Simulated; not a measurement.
# Run report: LiCuO2, geometry relaxation (part 1 of 2)

System: LiCuO2 (C2/m, 4 atoms in the cell).
Method: DFT PBE+U, scalar-relativistic, plane waves, PAW, Ueff = 4 eV on Cu d, spin-polarised.

The structure derives from a Materials Project entry. Figures and captions count atoms from 1; the log counts them from 0 in places.

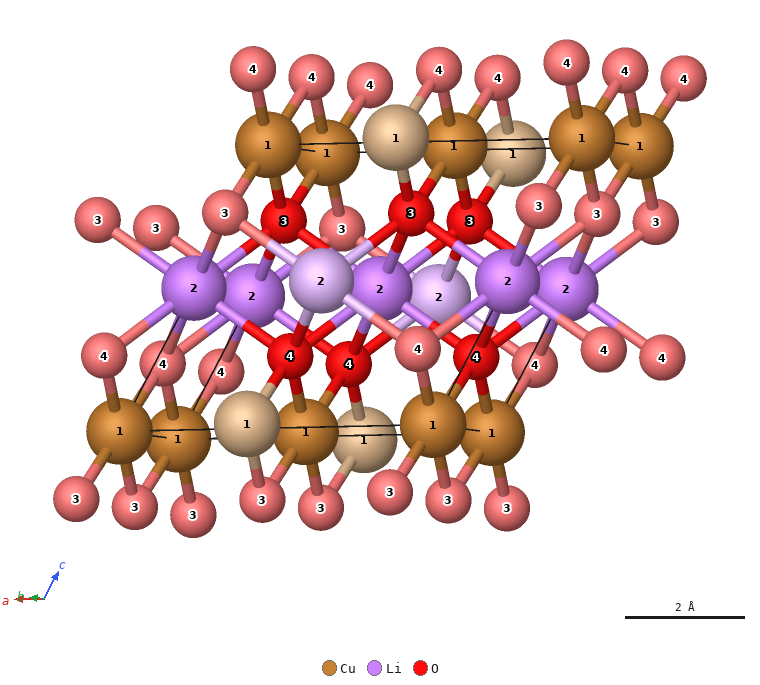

Fig. 1: The structure as given in the input (ball-and-stick view of the cell 2 times as large as that of the calculation, set on its symmetry axes, seen at an oblique angle; neighbours outside the cell are drawn fainter; atoms are numbered from 1 in the order of the input). An atom can appear more than once, as a periodic image. Near neighbours in the periodic cell (some may lie outside the picture): Cu has 4 O at 1.83 Å; Li has 6 O at 2.11 to 2.12 Å; O has 2 Cu at 1.83 Å and 3 Li at 2.11 to 2.12 Å.

Summary:

- outcome: converged
- space group (tolerance 0.01 Å): C2/m (12)
- electrons treated: 34
- free energy: −7963.0754 eV
- Fermi energy: 7.664 eV
- gap on the k-point mesh: 0.54 eV
- net moment of the cell: 0.00 μB
- integrated absolute moment: 0.00 μB
- pressure: 4.53 GPa
- final volume: 36.94 Å³
- largest force (length of the vector) at the end: 0.011 eV/Å
- final cell: a = 3.143 Å, b = 3.143 Å, c = 5.509 Å, α = 116.45°, β = 116.45°, γ = 51.31°
- hardware: 4 threads of Arm Neoverse V1, 24 GiB of memory available, shared host
- wall time: 25 s (CPU time 95 s)
- peak memory: 0.58 GiB

Remarks:

Warnings of the run: some starting moments were not kept.

The input:
```yaml
crystal:
  lattice:
    - [2.8529077763, -1.3485727449, 0.0]
    - [2.8529077763, 1.3485727449, 0.0]
    - [-2.7086224792, 0.0, 4.8004944645]
  atoms:
    - { symbol: Cu, position: [0.0, 0.0, 0.0], spin: 0.05 }
    - { symbol: Li, position: [0.0, 0.0, 0.5] }
    - { symbol: O, position: [0.42472295, 0.42472295, 0.7478558] }
    - { symbol: O, position: [0.57527705, 0.57527705, 0.2521442] }
basis:
  ecutwfc: 420
  ecutrho_ratio: 4
kpoints:
  mp_grid: { grid: [10, 10, 6] }
hamiltonian:
  xc: pbe
  hubbard: { sites: [{ species: Cu, l: d, u_eff: 4.0 }] }
scf:
  occupations: { method: gaussian, width: 0.05 }
  lower_state_search: "off"
output:
  forces: true
  stress: true
  eigenvalues: true
  populations: true
magnetization:
  spin_polarized: true
relax:
  f_tol: 0.015
  max_steps: 40
  cell: { stress_tol: 0.15, fix: [volume] }
checkpoint:
  read: start.run
  write: ck
  compress: false
  write_wavefunctions: false
  write_every: 100000
```

Launched with:
```bash
dft run input.yaml --threads 4 --pin off --max-ram 8192MiB --backend cpu --events-out ev --progress --plain --runs-dir out
```

Log:
```
Warning: checkpoint.read: spin seed differs: saved a5efe1cd52e0…, current c91c5fb92d70…; the loaded state replaces the seed-built initial guess (but the starting_ns of a DFT+U solve that opens without the state's occupation matrices), so the run may converge into the producing seed's basin, or, where the symmetry group that follows from this deck's starting moments and starting_ns does not hold the saved magnetisation, lose that magnetisation at its first build. Where atoms have moved since the state was saved, this difference can also decide whether moments are moved with them. A self-consistent run of this deck without the state starts from its starting moments and, under a DFT+U term, its starting_ns
Cu: projections on atomic orbitals take those of the free atom [Ne] 3s2 3p6 3d10 4s1, of charge +0.00 (hamiltonian.pseudopotentials.projection_atoms); the dataset's partial waves leave at most 2.0e-6 of an orbital's norm unspanned inside its sphere
Li: projections on atomic orbitals take those of the free atom 1s2 2s1, of charge +0.00 (hamiltonian.pseudopotentials.projection_atoms); the dataset's partial waves leave at most 8.9e-11 of an orbital's norm unspanned inside its sphere
O: projections on atomic orbitals take those of the free atom [He] 2s2 2p4, of charge +0.00 (hamiltonian.pseudopotentials.projection_atoms); the dataset's partial waves leave at most 1.9e-8 of an orbital's norm unspanned inside its sphere
Engine: dft, aarch64-unknown-linux-gnu
Pseudopotentials: kind: paw
Pseudopotential: Cu, paw, valence charge 19, recommended cutoff 420 eV (normal), Cu.paw
Pseudopotential: Li, paw, valence charge 3, recommended cutoff 420 eV (normal), Li.paw
Pseudopotential: O, paw, valence charge 6, recommended cutoff 420 eV (normal), O.paw
Functional definition: PBE
  parameter kappa = 0.804
  parameter beta = 0.06672455060314922
  exchange = pbe_x(kappa = kappa, mu = beta*pi^2/3)
  correlation = pbe_c(beta = beta)
Crystal: 4 atoms, lattice volume = 36.938 Å³
Basis set: ecut = 420 eV, 733 PW (Γ), exchange–correlation on 48×48×80 points (8 copies of the dense FFT grid, shifted against one another)
Bands: 22, of which v1, the nominal top of the filled ones, is band 17 counted from 1 (16 counted from 0)
Symmetry: 4 space group operations
Space group: C2/m (ITA 12), of the structure as read, at distance tolerance 3.3e-5 Å
Magnetic group: BNS 12.58 (UNI 65), of the structure as read, at distance tolerance 3.3e-5 Å
k-points: 172 of 600
Non-local potential: Cu, projectors of the file, l = 0: 3, l = 1: 2, l = 2: 3, l = 3: 1
Non-local potential: Li, projectors of the file, l = 0: 3, l = 1: 2, l = 2: 1
Non-local potential: O, projectors of the file, l = 0: 2, l = 1: 2, l = 2: 1
PAW form: soft (Blöchl's): semilocal exchange-correlation on the pseudo side does not see the compensation charge
PAW one-centre angular grid: Cu, 590 points (default); XC on 64 Gauss nodes
PAW one-centre angular grid: Li, 110 points (default); XC on 64 Gauss nodes
PAW one-centre angular grid: O, 110 points (default); XC on 64 Gauss nodes
Initial density: read from a saved state, or passed on in memory by an earlier SCF of this step, an earlier step, the calling program or the single point that the run made first
Starting moments: Σ|m| = 0.05 μB on 1 of 4 sites; this step starts from the density that it was given
Initial wavefunctions: pseudopotential atomic-orbital guess
Functional: x = pbe(κ = 0.804, μ = 0.2195149727645171), c = pbe(β = 0.06672455060314922)
iter 1 solved again at ethr=1.85e-7 eV; its pass at ethr=3.10e-3 eV (dr2=6.31e-5 eV) is discarded
SCF iter   1: F=—  HF=-7963.059561 eV  |F-HF|=—  |Δ(HF+E_count)|=         —  Δρ=3.75e-6 (↑3.75e-6 ↓3.73e-6)  dr2=1.77e-8  dr2_m=3.97e-12  M=0.000 μB ∫|m|=0.000 μB  β_m=0.30  ethr=1.85e-7  ⟨swp⟩=3.0  Hψ=50916  notcnv=0
eigensolver tolerance schedule: the retry pair's looser diagonalisation over-reported the residual by 3566.84 of it (diagonalisation noise at 0.27 of the residual, at the tolerance the schedule requests for it); recorded, not acted on — ethr = c·dr2/N_el stays at c = 1.0e-1
preconditioner: auto → Resta (q_TF=auto, 2.691 Å⁻¹)  ε∞=5.2  [insulator: Δε(μ)=0.638 eV  Ē_g=14.629 eV  σ=0.050 eV  W_gap=1.00  n_scr=18 (ndim 8)  ℏωp=29.9 eV  f_vac=0.009  D(μ)=0.00/eV (n_scr^D=0)  ε∞_Penn≈5.2]
spin=Collinear: Resta preconditioning applied to the charge; magnetization (m = ρ↑ − ρ↓) channel mixes plain (no charge-response kernel on spin).
SCF iter   2: F=-7963.059561 eV  HF=-7963.059561 eV  |F-HF|=8.73e-10  |Δ(HF+E_count)|=   8.93e-9  Δρ=2.73e-6 (↑2.73e-6 ↓2.70e-6)  dr2=8.95e-9  dr2_m=2.93e-12  M=0.000 μB ∫|m|=0.000 μB  ethr=5.20e-11  ⟨swp⟩=5.9  Hψ=27274  notcnv=0
WARN: the starting moments were not kept: the SCF closed with an absolute magnetisation of 2.7e-6 μB, where they sum to 0.05 μB in size (1 site). That is at most 0.1 of that sum. Measured as dr2_m measures the in/out step, that magnetisation stands 4.0e-12 eV from none, at or under the dr2_threshold of 1.0e-7 eV: it is no larger than a step whose dr2_m would equal this threshold. The system may hold no moment; this SCF shows only that its start led to no more than that. This SCF took its magnetisation from a saved state (the deck's checkpoint.read, a session's seed or a resume), or from the single point or search that the run made first, and not from the starting moments. Where the run's atoms have moved since that state, how it is taken is a key of its own (checkpoint.density_extrapolation: follow_atoms, where typed, takes the whole of its magnetisation to them with its atoms, but for some exceptions; the density_extrapolation keyword of a session's seed is the same key). To be rid of a resumed run's state, run its deck in a fresh run directory. To be rid of the state of a single point that the run made first, give starting moments in the input or, where a deck that gives them still makes one, type scf.lower_state_search: off. To try another start, run it without that state.
SCF 1 converged in 2 iterations: F = -7963.059561 eV  dr2 = 8.95e-9
  greatest PAW one-centre occupation: 1.000 electrons in one spin orbital (limit 2), on the Cu atom at site 0 (counted from 0), in its partial waves of l = 0
relax step   1: F+E_penalty+E_count = -7963.05956135 eV  Δ(F+E_penalty+E_count) = +0.000e0 eV  max|allowed force component| = 4.963e-1 eV/Å  Δτ_max = 0.0000 Å  P = +7.322 GPa  Ω = 36.938 Å³  fix = [volume]  reactions: volume +7.322 GPa  (2 SCF iters, dr2 threshold 1.00e-7 eV, accepted)
Initial density: handed on by an earlier stage of this run
Initial wavefunctions: those handed on with the density
iter 1 solved again at ethr=9.23e-6 eV; its pass at ethr=3.10e-3 eV (dr2=3.14e-3 eV) is discarded
SCF iter   1: F=—  HF=-7963.069646 eV  |F-HF|=—  |Δ(HF+E_count)|=         —  Δρ=1.86e-3 (↑1.86e-3 ↓1.86e-3)  dr2=3.17e-3  dr2_m=4.80e-8  M=0.000 μB ∫|m|=0.000 μB  β_m=0.30  ethr=9.23e-6  ⟨swp⟩=2.9  Hψ=38176  notcnv=0
preconditioner: auto → Resta (q_TF=auto, 2.691 Å⁻¹)  ε∞=5.2  [insulator: Δε(μ)=0.590 eV  Ē_g=14.602 eV  σ=0.050 eV  W_gap=1.00  n_scr=18 (ndim 8)  ℏωp=29.9 eV  f_vac=0.008  D(μ)=0.00/eV (n_scr^D=0)  ε∞_Penn≈5.2]
spin=Collinear: Resta preconditioning applied to the charge; magnetization (m = ρ↑ − ρ↓) channel mixes plain (no charge-response kernel on spin).
SCF iter   2: F=—  HF=-7963.069226 eV  |F-HF|=—  |Δ(HF+E_count)|=   4.20e-4  Δρ=7.04e-4 (↑7.04e-4 ↓7.03e-4)  dr2=2.01e-4  dr2_m=2.39e-8  M=0.000 μB ∫|m|=0.000 μB  β_m=0.30  ethr=9.23e-6  ⟨swp⟩=2.4  Hψ=10508  notcnv=0
SCF iter   3: F=—  HF=-7963.069165 eV  |F-HF|=—  |Δ(HF+E_count)|=   6.11e-5  Δρ=4.98e-4 (↑4.98e-4 ↓4.96e-4)  dr2=1.14e-4  dr2_m=1.27e-8  M=0.000 μB ∫|m|=0.000 μB  β_m=0.36  ethr=5.92e-7  ⟨swp⟩=2.1  Hψ=12559  notcnv=0
SCF iter   4: F=—  HF=-7963.069161 eV  |F-HF|=—  |Δ(HF+E_count)|=   3.97e-6  Δρ=1.94e-4 (↑1.94e-4 ↓1.94e-4)  dr2=1.18e-5  dr2_m=2.31e-9  M=0.000 μB ∫|m|=0.000 μB  β_m=0.60  ethr=3.36e-7  ⟨swp⟩=2.2  Hψ=9512  notcnv=0
SCF iter   5: F=—  HF=-7963.069165 eV  |F-HF|=—  |Δ(HF+E_count)|=   4.15e-6  Δρ=3.12e-5 (↑3.11e-5 ↓3.12e-5)  dr2=1.24e-6  dr2_m=5.01e-12  M=0.000 μB ∫|m|=0.000 μB  β_m=0.80  ethr=3.48e-8  ⟨swp⟩=2.9  Hψ=11800  notcnv=0
SCF iter   6: F=-7963.069165 eV  HF=-7963.069165 eV  |F-HF|=9.65e-8  |Δ(HF+E_count)|=   3.97e-8  Δρ=8.21e-6 (↑8.18e-6 ↓8.21e-6)  dr2=9.35e-8  dr2_m=1.73e-13  M=0.000 μB ∫|m|=0.000 μB  ethr=1.18e-9  ⟨swp⟩=5.0  Hψ=26501  notcnv=0
the starting moments were not kept: the SCF closed with an absolute magnetisation of 5.8e-7 μB, where they sum to 0.05 μB in size (1 site). That is at most 0.1 of that sum. Measured as dr2_m measures the in/out step, that magnetisation stands 2.7e-13 eV from none, at or under the dr2_threshold of 4.0e-7 eV: it is no larger than a step whose dr2_m would equal this threshold.
SCF 2 converged in 6 iterations: F = -7963.069165 eV  dr2 = 9.35e-8
relax step   2: F+E_penalty+E_count = -7963.06916504 eV  Δ(F+E_penalty+E_count) = -9.604e-3 eV  max|allowed force component| = 2.943e-1 eV/Å  Δτ_max = 0.0097 Å  P = +6.248 GPa  Ω = 36.938 Å³  fix = [volume]  reactions: volume +6.248 GPa  (6 SCF iters, dr2 threshold 4.00e-7 eV, accepted)
iter 1 solved again at ethr=2.11e-5 eV; its pass at ethr=3.10e-3 eV (dr2=7.16e-3 eV) is discarded
SCF iter   1: F=—  HF=-7963.076288 eV  |F-HF|=—  |Δ(HF+E_count)|=         —  Δρ=2.68e-3 (↑2.68e-3 ↓2.68e-3)  dr2=7.01e-3  dr2_m=1.57e-7  M=0.000 μB ∫|m|=0.000 μB  β_m=0.30  ethr=2.11e-5  ⟨swp⟩=1.0  Hψ=38090  notcnv=0
preconditioner: auto → Resta (q_TF=auto, 2.691 Å⁻¹)  ε∞=5.2  [insulator: Δε(μ)=0.523 eV  Ē_g=14.557 eV  σ=0.050 eV  W_gap=1.00  n_scr=18 (ndim 8)  ℏωp=29.9 eV  f_vac=0.006  D(μ)=0.00/eV (n_scr^D=0)  ε∞_Penn≈5.2]
spin=Collinear: Resta preconditioning applied to the charge; magnetization (m = ρ↑ − ρ↓) channel mixes plain (no charge-response kernel on spin).
SCF iter   2: F=—  HF=-7963.075358 eV  |F-HF|=—  |Δ(HF+E_count)|=   9.31e-4  Δρ=1.01e-3 (↑1.01e-3 ↓1.00e-3)  dr2=4.66e-4  dr2_m=7.79e-8  M=0.000 μB ∫|m|=0.000 μB  β_m=0.30  ethr=2.06e-5  ⟨swp⟩=2.6  Hψ=10616  notcnv=0
SCF iter   3: F=—  HF=-7963.075218 eV  |F-HF|=—  |Δ(HF+E_count)|=   1.39e-4  Δρ=6.97e-4 (↑6.97e-4 ↓6.95e-4)  dr2=2.72e-4  dr2_m=4.03e-8  M=0.000 μB ∫|m|=0.000 μB  β_m=0.36  ethr=1.37e-6  ⟨swp⟩=2.1  Hψ=11363  notcnv=0
SCF iter   4: F=—  HF=-7963.075209 eV  |F-HF|=—  |Δ(HF+E_count)|=   8.98e-6  Δρ=2.66e-4 (↑2.66e-4 ↓2.66e-4)  dr2=2.75e-5  dr2_m=6.62e-9  M=0.000 μB ∫|m|=0.000 μB  β_m=0.61  ethr=8.00e-7  ⟨swp⟩=2.1  Hψ=9334  notcnv=0
SCF iter   5: F=—  HF=-7963.075217 eV  |F-HF|=—  |Δ(HF+E_count)|=   7.62e-6  Δρ=4.80e-5 (↑4.77e-5 ↓4.80e-5)  dr2=2.72e-6  dr2_m=2.00e-11  M=0.000 μB ∫|m|=0.000 μB  β_m=0.80  ethr=8.08e-8  ⟨swp⟩=2.0  Hψ=11698  notcnv=0
SCF iter   6: F=-7963.075217 eV  HF=-7963.075217 eV  |F-HF|=8.00e-8  |Δ(HF+E_count)|=   6.50e-8  Δρ=1.08e-5 (↑1.07e-5 ↓1.08e-5)  dr2=1.56e-7  dr2_m=3.16e-12  M=0.000 μB ∫|m|=0.000 μB  ethr=1.18e-9  ⟨swp⟩=5.0  Hψ=30394  notcnv=0
the starting moments were not kept: the SCF closed with an absolute magnetisation of 2.7e-6 μB, where they sum to 0.05 μB in size (1 site). That is at most 0.1 of that sum. Measured as dr2_m measures the in/out step, that magnetisation stands 7.2e-12 eV from none, at or under the dr2_threshold of 4.0e-7 eV: it is no larger than a step whose dr2_m would equal this threshold.
SCF 3 converged in 6 iterations: F = -7963.075217 eV  dr2 = 1.56e-7
relax step   3: F+E_penalty+E_count = -7963.07521677 eV  Δ(F+E_penalty+E_count) = -6.052e-3 eV  max|allowed force component| = 1.465e-2 eV/Å  Δτ_max = 0.0119 Å  P = +4.600 GPa  Ω = 36.938 Å³  energy of the carried Pulay correction = -2.638e-17 eV  fix = [volume]  reactions: volume +4.600 GPa  (6 SCF iters, dr2 threshold 4.00e-7 eV, accepted)
iter 1 solved again at ethr=1.79e-7 eV; its pass at ethr=3.10e-3 eV (dr2=6.08e-5 eV) is discarded
```
